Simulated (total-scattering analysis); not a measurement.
# Coordination and bond angles in liquid Fe

432 atoms of liquid Fe at 2630 K were simulated by classical molecular dynamics, MEAM Al-Si-Mg-Cu-Fe potential (Jelinek et al., Phys. Rev. B 85, 245102 (2012)). The density is 6.59 g/cm³. All curves are averages over 5.2 ps.

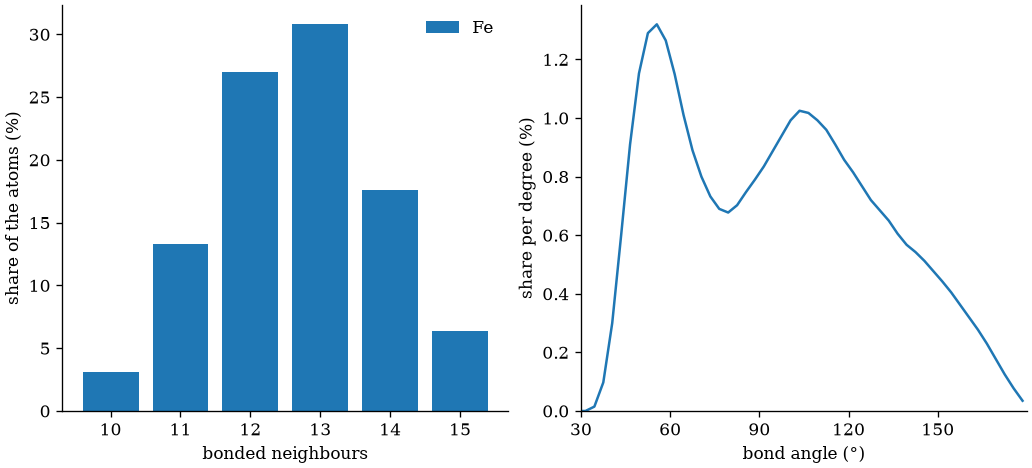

Two atoms count as bonded up to 3.54 Å for Fe–Fe, the first minimum of their pair function. 31 % of the Fe atoms have 13 neighbours (12.67 on average). The angles between two bonds at an atom cluster around 55° and 104°. An angle near 60° belongs to three atoms that are all neighbours of one another, as in dense packings.

The run (LAMMPS, dynamics of 29067 steps in all, Fe, 432 atoms) took 3.2 min on 1 thread of Arm Neoverse V1, shared host.
